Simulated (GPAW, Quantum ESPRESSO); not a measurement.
# X-ray absorption near the Ga K edge of GaN in polarised light

GaN in the hexagonal space group P6₃mc, a = 3.180 Å and c = 5.166 Å. The absorbing Ga atom has four N at 1.94 Å as nearest neighbours. The Ga K edge was computed with LDA in GPAW, from dipole transitions into the empty bands. One of the 12 atoms of the repeated cell carries a full core hole. The lines are broadened by a Gaussian of 1.82 eV full width that widens to 3.5 eV at 25 eV.

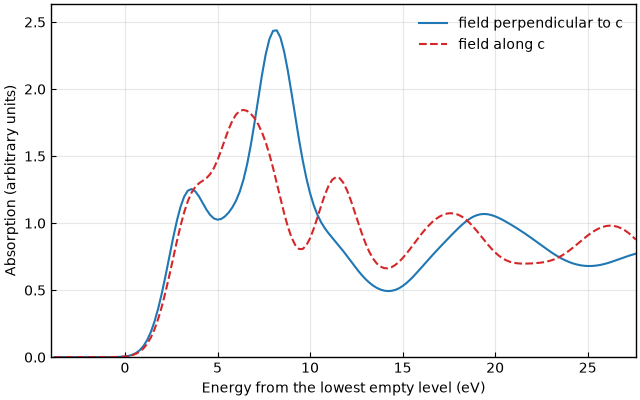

The highest maximum belongs to the field perpendicular to c, at 8.1 eV; the curve for the field along c peaks at 6.4 eV with 75 % of that height. The 1s level is round, so the dependence on direction comes from the empty p states alone. The curves are means over the equivalent atoms of the cell. The cell is small for a core hole: its images are 5.5 Å away.

Wall times of the underlying runs (LDA, GaN), all on 4 MPI ranks of Arm Neoverse V1, shared host:

| program | run | atoms | k-mesh | cutoff | spectrum's k-mesh | empty bands | core hole | wall time |
| --- | --- | --- | --- | --- | --- | --- | --- | --- |
| Quantum ESPRESSO's pw.x | SCF | 4 | 10×10×5 | 62 Ry | – | – | – | 14 s |
| GPAW | core-level spectrum | 12 | 4×4×4 | 500 eV | 5×5×5 | 84 | FCH | – |

[This study's Quantum ESPRESSO runs used version 7.5.]
